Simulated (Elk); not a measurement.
# SrFeO3: moments or none

Aim: find out whether SrFeO3 carries moments when they start parallel, and what they gain.

Program: Elk 11.2.3 (patched build). Level of theory: PBE with U = 4.50 eV on Fe d; all-electron APW+lo, Dirac cores, scalar-relativistic bands. Results are calculated unless marked as measured.

The experiments to compare with:

“Neutron diffraction study of spin and charge ordering in SrFeO(3-delta)” (2012, arxiv:1207.0921) reports for SrFeO3, cubic perovskite, by single-crystal neutron diffraction (floating-zone crystal annealed at 5 kbar oxygen, 2 K): moment (ordered Fe4+ moment in helical phase I) 2.96 ± 0.012 μB.

## Step 1: Starting point

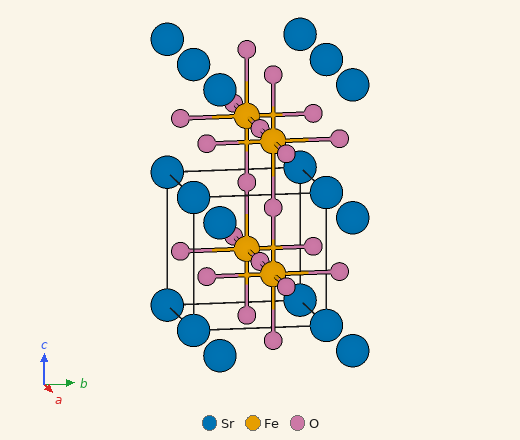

The starting structure, seen slightly off an axis (strontium blue, iron orange, oxygen pink). 2×1×2 cells are drawn. Some periodic images of atoms are drawn too.

The cell comes from a database of computed structures and need not be the stable phase.

## Step 2: Order 1, typed as ferro +

Parallel moments need no larger cell; this start tests for a ferromagnetic state only. A Hubbard U of customary size acts on the open shell; it was not fitted to this crystal.

Moments are seeded by fields in the spheres (the last three columns under atoms), set against the wanted direction and reduced each loop.

The input, elk.in:

```
tasks
  0
  33
  73

xctype
  20

rgkmax
  7.0

nempty
  12

swidth
  0.000735

reducebf
  0.6

epsengy
  1e-05

maxscl
  100

lmaxi
  3

spinpol
  .true.

sppath
  './'

avec
  7.23540945153 0.00000000000 0.00000000000
  0.00000000000 7.23540945153 0.00000000000
  0.00000000000 0.00000000000 7.23540945153

atoms
  3
  'Sr.in'
  1
  0.0000000000 0.0000000000 0.0000000000   0.000000 0.000000 0.000000
  'Fe.in'
  1
  0.5000000000 0.5000000000 0.5000000000   0.000000 0.000000 -0.400000
  'O.in'
  3
  0.0000000000 0.5000000000 0.5000000000   0.000000 0.000000 0.000000
  0.5000000000 0.0000000000 0.5000000000   0.000000 0.000000 0.000000
  0.5000000000 0.5000000000 0.0000000000   0.000000 0.000000 0.000000

ngridk
  8 8 8

dft+u
  1 1
  2 2 0.165372 0.000000

plot3d
  0 0 0
  1 0 0
  0 1 0
  0 0 1
  20 20 20
```

Run with:

```bash
OMP_NUM_THREADS=2 elk
```

Numbers of over 12 decimals in the logs are rounded to 6 here.

Log:

```text
Warning(gndstate): forces or DFT+U at lmaxo under 8 : 6
  [figures from our tests cut]: type lmaxo 8 and lmaxapw 10

--- INFO.OUT ---
┌─────────────────────────┐
│ Elk code version 11.2.3 │
└─────────────────────────┘

All units are atomic (Hartree, Bohr, etc.)

┌─────────────────────────────────────────────────┐
│ Ground-state run starting from atomic densities │
└─────────────────────────────────────────────────┘

Lattice vectors :
   7.235409452       0.000000000       0.000000000
   0.000000000       7.235409452       0.000000000
   0.000000000       0.000000000       7.235409452

Reciprocal lattice vectors :
  0.8683938828       0.000000000       0.000000000
   0.000000000      0.8683938828       0.000000000
   0.000000000       0.000000000      0.8683938828

Unit cell volume      :    378.7820050
Brillouin zone volume :   0.6548627183

Muffin-tin inner radius fraction :   0.1000000000E-01

Nuclei treated as point charges

Species : 1 (Sr)
 parameters loaded from : Sr.in
 name : strontium
 nuclear charge    :   -38.00000000
 electronic charge :    38.00000000
 atomic mass :    159721.4892
 muffin-tin radius :    2.600000000
 number of radial points in muffin-tin :   1193
 inner part over the whole radius :   0.9909106339E-02
 number on inner part of muffin-tin    :    847
 approximate nuclear radius :   0.8067967193E-04
 number of mesh points to nuclear radius :    415
 atomic positions (lattice), magnetic fields (Cartesian) :
  1 :   0.00000000  0.00000000  0.00000000    0.00000000  0.00000000  0.00000000

Species : 2 (Fe)
 parameters loaded from : Fe.in
 name : iron
 nuclear charge    :   -26.00000000
 electronic charge :    26.00000000
 atomic mass :    101799.2075
 muffin-tin radius :    2.038688415
 number of radial points in muffin-tin :    993
 inner part over the whole radius :   0.9910363824E-02
 number on inner part of muffin-tin    :    697
 approximate nuclear radius :   0.7160107270E-04
 number of mesh points to nuclear radius :    335
 atomic positions (lattice), magnetic fields (Cartesian) :
  1 :   0.50000000  0.50000000  0.50000000    0.00000000  0.00000000 -0.40000000

Species : 3 (O)
 parameters loaded from : O.in
 name : oxygen
 nuclear charge    :   -8.000000000
 electronic charge :    8.000000000
 atomic mass :    29165.12205
 muffin-tin radius :    1.529016311
 number of radial points in muffin-tin :    593
 inner part over the whole radius :   0.9975473927E-02
 number on inner part of muffin-tin    :    406
 approximate nuclear radius :   0.5115538663E-04
 number of mesh points to nuclear radius :    175
 atomic positions (lattice), magnetic fields (Cartesian) :
  1 :   0.00000000  0.50000000  0.50000000    0.00000000  0.00000000  0.00000000
  2 :   0.50000000  0.00000000  0.50000000    0.00000000  0.00000000  0.00000000
  3 :   0.50000000  0.50000000  0.00000000    0.00000000  0.00000000  0.00000000

Total number of atoms per unit cell :    5
Total muffin-tin volume :    154.0357206
 ratio of muffin-tin to unit cell volume :   0.4066606083

Spin treatment :
 spin-polarised
 global magnetic field (Cartesian) :    0.000000000       0.000000000       0.000000000
 collinear magnetisation in z-direction

Number of Bravais lattice symmetries :   48
Number of crystal symmetries         :   48
Crystal has inversion symmetry
Real symmetric eigensolver will be used

k-point grid :      8     8     8
k-point offset :    0.000000000       0.000000000       0.000000000
k-point set is reduced with full crystal symmetry group
Total number of k-points :       35

Muffin-tin radius times maximum |G+k| :    7.000000000
 using average radius
Maximum |G+k| for APW functions       :    3.793734710
Maximum (1/2)|G+k|²                   :    7.196211524
Maximum |G| for potential and density :    12.00000000
Constant for pseudocharge density :    8
 order of it for each species :   15  15  15
 order of it for pair densities of each species (exact exchange by exxq0 0: 15) :   15  12   5
Radial integration step length :    1

G-vector grid sizes :     28    28    28
Number of G-vectors :    11067

Maximum angular momentum used for
 APW functions            :    8
 outer part of muffin-tin :    6
 inner part of muffin-tin :    3

Total nuclear charge    :   -88.00000000
Total core charge       :    44.00000000
Total valence charge    :    44.00000000
Total excess charge     :    0.000000000
Total electronic charge :    88.00000000

Effective Wigner radius, rₛ :    1.009111957

Number of empty states         :     60
Total number of valence states :    166
Total number of core states    :     44

Third-order local-orbitals added for an l without core states : T
Total number of local-orbitals :     55

Exchange-correlation functional :     20     0     0
 Perdew-Burke-Ernzerhof, Phys. Rev. Lett. 77, 3865 (1996)
 gradient requirement :    1
 generalised gradient approximation (GGA)

DFT+U calculation
 fully localised limit (FLL)
 see Phys. Rev. B 52, R5467 (1995)
 species : 2 (Fe), l = 2, U =   0.16537200, J =   0.00000000

Smearing type :    3
 Fermi-Dirac
Smearing width :   0.7350000000E-03
Effective electronic temperature (K) :    232.0946432

Mixing type :    3
 Broyden mixing, J. Phys. A: Math. Gen. 17, L317 (1984)

Kohn-Sham potential initialised from atomic data

┌──────────────────────────────┐
│ Self-consistent loop started │
└──────────────────────────────┘

┌─────────────────┐
│ Loop number : 1 │
└─────────────────┘

Energies :
 Fermi                       :     0.170903
 sum of occupied eigenvalues :     -2727.6980263952
 electron kinetic            :      4785.9981544093
 core electron kinetic       :      4553.6179110570
 Coulomb                     :     -9278.3260847402
 Coulomb potential           :     -7274.7251008810
 nuclear-nuclear             :     -659.97597515106
 electron-nuclear            :     -9977.6112926103
 Hartree                     :      1359.2611830212
 Madelung                    :     -5640.9635342996
 xc potential                :     -238.79362179152
 xc effective B-field        :    -0.246789
 external B-field            :      0.000000
 exchange                    :     -182.90257456340
 correlation                 :     -3.907057
 DFT+U                       :     0.265071
 electron entropic           :    -0.93381622851839E-04
 total energy                :     -4678.8725843565
 (external B-field energy excluded from total)

Density of states at Fermi energy :    53.65472999
 (states/Hartree/unit cell)

Estimated indirect band gap :   0.1334140198E-02
 from k-point 7 to k-point 8
Estimated direct band gap   :   0.4574178508E-02
 at k-point 6

Charges :
 core                        :    44.00000000
[...]
atom 3                    :   0.5976515019E-01
 total in muffin-tins        :    3.495649868
 total moment                :    3.718154419

┌─────────────────┐
│ Loop number : 2 │
└─────────────────┘

Energies :
 Fermi                       :     0.176854
 sum of occupied eigenvalues :     -2727.8931226098
 electron kinetic            :      4782.3562882286
 core electron kinetic       :      4551.0208107232
 Coulomb                     :     -9278.8016227465
 Coulomb potential           :     -7274.7485704348
 nuclear-nuclear             :     -659.97597515106
 electron-nuclear            :     -9978.5334729918
 Hartree                     :      1359.7078253964
 Madelung                    :     -5641.4273375291
 xc potential                :     -234.93643584486
 xc effective B-field        :    -0.305373
 external B-field            :      0.000000
 exchange                    :     -182.98744787021
 correlation                 :     -3.903299
 DFT+U                       :     0.281087
 electron entropic           :    -0.94147366324277E-04
 total energy                :     -4683.0550878198
 (external B-field energy excluded from total)

Density of states at Fermi energy :    59.17949606
 (states/Hartree/unit cell)

Estimated indirect band gap :   0.2682557450E-03
 from k-point 5 to k-point 27
Estimated direct band gap   :   0.3274392062E-01
 at k-point 20

Charges :
 core                        :    44.00000000
 valence                     :    44.00000000
 interstitial                :    6.879329863
 muffin-tins (core leakage)
  species : 1 (Sr)
   atom 1                    :    35.92502954     (  0.2925692107E-04)
  species : 2 (Fe)
   atom 1                    :    22.91185319     ( -0.2164174600E-06)
  species : 3 (O)
   atom 1                    :    7.427929136     ( -0.9053165773E-08)
   atom 2                    :    7.427929136     ( -0.9053165773E-08)
   atom 3                    :    7.427929136     ( -0.9053165773E-08)
 total in muffin-tins        :    81.12067014
 total calculated charge     :    87.99954129
 total charge                :    88.00000000
 error                       :   0.4587148439E-03

Moments :
 interstitial                :   0.2134604832
 muffin-tins
  species : 1 (Sr)
   atom 1                    :   0.4623019732E-02
  species : 2 (Fe)
   atom 1                    :    3.685050440
  species : 3 (O)
   atom 1                    :   0.3226596814E-01
   atom 2                    :   0.3226596814E-01
   atom 3                    :   0.3226596814E-01
 total in muffin-tins        :    3.786471364
 total moment                :    3.999931847

RMS change in Kohn-Sham potential (target) :    2.912995720     (  0.1000000000E-05)
Absolute change in total energy (target)   :    4.182503463     (  0.1000000000E-04)

[... loops 3 to 23 left out ...]

┌──────────────────┐
│ Loop number : 24 │
└──────────────────┘

Energies :
 Fermi                       :     0.256123
 sum of occupied eigenvalues :     -2717.9679601683
 electron kinetic            :      4790.8497245206
 core electron kinetic       :      4552.9571310821
 Coulomb                     :     -9282.7079452560
 Coulomb potential           :     -7265.9563329213
 nuclear-nuclear             :     -659.97597515106
 electron-nuclear            :     -9994.9618134402
 Hartree                     :      1372.2298433353
 Madelung                    :     -5649.7297787953
 xc potential                :     -242.55971971019
 xc effective B-field        :    -0.301632
 external B-field            :      0.000000
 exchange                    :     -183.00710068901
 correlation                 :     -3.927719
 DFT+U                       :     0.352256
 electron entropic           :    -0.12268617405228E-04
 total energy                :     -4678.4407968679
 (external B-field energy excluded from total)

Density of states at Fermi energy :    5.538953110
 (states/Hartree/unit cell)

Estimated indirect band gap :   0.4166058866E-02
 from k-point 9 to k-point 18
Estimated direct band gap   :   0.1954159813E-01
 at k-point 31

Charges :
 core                        :    44.00000000
 valence                     :    44.00000000
 interstitial                :    7.194888672
 muffin-tins (core leakage)
  species : 1 (Sr)
   atom 1                    :    36.03303377     (  0.2842160384E-04)
  species : 2 (Fe)
   atom 1                    :    23.95473325     ( -0.2164206894E-06)
  species : 3 (O)
   atom 1                    :    6.939114770     ( -0.2376450592E-08)
   atom 2                    :    6.939114770     ( -0.2376450592E-08)
   atom 3                    :    6.939114770     ( -0.2376450592E-08)
 total in muffin-tins        :    80.80511133
 total calculated charge     :    87.99970125
 total charge                :    88.00000000
 error                       :   0.2987522012E-03

Moments :
 interstitial                :   0.1365124624
 muffin-tins
  species : 1 (Sr)
   atom 1                    :   0.8993670290E-02
  species : 2 (Fe)
   atom 1                    :    3.691711468
  species : 3 (O)
   atom 1                    :   0.5425682286E-01
   atom 2                    :   0.5425682286E-01
   atom 3                    :   0.5425682286E-01
 total in muffin-tins        :    3.863475607
 total moment                :    3.999988069

RMS change in Kohn-Sham potential (target) :   0.7090480106E-06 (  0.1000000000E-05)
Absolute change in total energy (target)   :   0.4225184966E-05 (  0.1000000000E-04)

Convergence targets achieved

┌──────────────────┐
│ Loop number : 25 │
└──────────────────┘

Energies :
 Fermi                       :     0.256123
 sum of occupied eigenvalues :     -2717.9679481671
 electron kinetic            :      4790.8497106274
 core electron kinetic       :      4552.9571377291
 Coulomb                     :     -9282.7079208536
 Coulomb potential           :     -7265.9563567965
 nuclear-nuclear             :     -659.97597515106
 electron-nuclear            :     -9994.9617407622
 Hartree                     :      1372.2297950596
 Madelung                    :     -5649.7297424554
 xc potential                :     -242.55967075475
 xc effective B-field        :    -0.301631
 external B-field            :      0.000000
 exchange                    :     -183.00709884250
 correlation                 :     -3.927719
 DFT+U                       :     0.352256
 electron entropic           :    -0.12268900392770E-04
 total energy                :     -4678.4407848438
 (external B-field energy excluded from total)

Density of states at Fermi energy :    5.539124989
 (states/Hartree/unit cell)

Estimated indirect band gap :   0.4165994261E-02
 from k-point 9 to k-point 18
Estimated direct band gap   :   0.1954197024E-01
 at k-point 31

Charges :
 core                        :    44.00000000
 valence                     :    44.00000000
 interstitial                :    7.194888472
 muffin-tins (core leakage)
  species : 1 (Sr)
   atom 1                    :    36.03303370     (  0.2842160257E-04)
  species : 2 (Fe)
   atom 1                    :    23.95473051     ( -0.2164210500E-06)
  species : 3 (O)
   atom 1                    :    6.939115774     ( -0.2376018937E-08)
   atom 2                    :    6.939115774     ( -0.2376018937E-08)
   atom 3                    :    6.939115774     ( -0.2376018937E-08)
 total in muffin-tins        :    80.80511153
 total calculated charge     :    87.99970125
 total charge                :    88.00000000
 error                       :   0.2987524528E-03

Moments :
 interstitial                :   0.1365128484
 muffin-tins
  species : 1 (Sr)
   atom 1                    :   0.8993644916E-02
  species : 2 (Fe)
   atom 1                    :    3.691708328
  species : 3 (O)
   atom 1                    :   0.5425774423E-01
   atom 2                    :   0.5425774423E-01
   atom 3                    :   0.5425774423E-01
 total in muffin-tins        :    3.863475206
 total moment                :    3.999988054

┌──────────────────────────────┐
│ Self-consistent loop stopped │
└──────────────────────────────┘

Warning : forces or DFT+U at lmaxo under 8 : 6

Wrote STATE.OUT
```

It took 8.2 min on 2 threads of Arm Neoverse V2, shared host; peak memory 0.26 GiB; 16 min of CPU time.

Spin moment in the muffin-tin sphere by atom:

```
atom  spin moment in the muffin-tin sphere (μB)
 Sr1                                       0.01
 Fe2                                       3.69
  O3                                       0.05
  O4                                       0.05
  O5                                       0.05
```

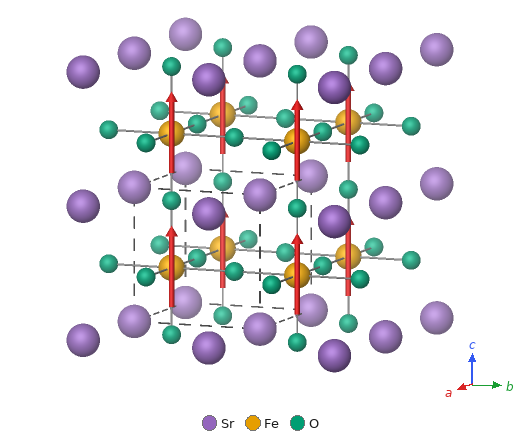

Spin moment in the muffin-tin sphere as arrows, the longest 3.69 μB. Up and down stand for the sign. Arrows give size and sign along the axis of quantisation, drawn up and down the page. 2×2×2 cells are drawn. Some periodic images of atoms are drawn too.

Numbers from this step:

```
density of states at the Fermi level : 0.2036 states/eV/cell
moment between the spheres           : 0.1365 μB
magnetization                        : 4.000 μB
final state                          : ferromagnetic
```

After 25 cycles the largest moment stands at 3.69 μB.

(Continued in part 2 of 2.)

[Logs and program files are shortened in this print: banners, set-up blocks, solver, clock and traceback lines can be left out without a mark of their own.]

[Logs are printed without paths, hosts, clocks, repeated set-up lines and the standing remarks that a program may print on its own settings, such as how far it seeks lower states.]

[Hosts, paths, dates, database ids (printed as entryN), source tags and the programs' standing remarks are cut or masked in the printed files.]

[Where a cell is said to come from a database of computed structures, the database is the Materials Project.]
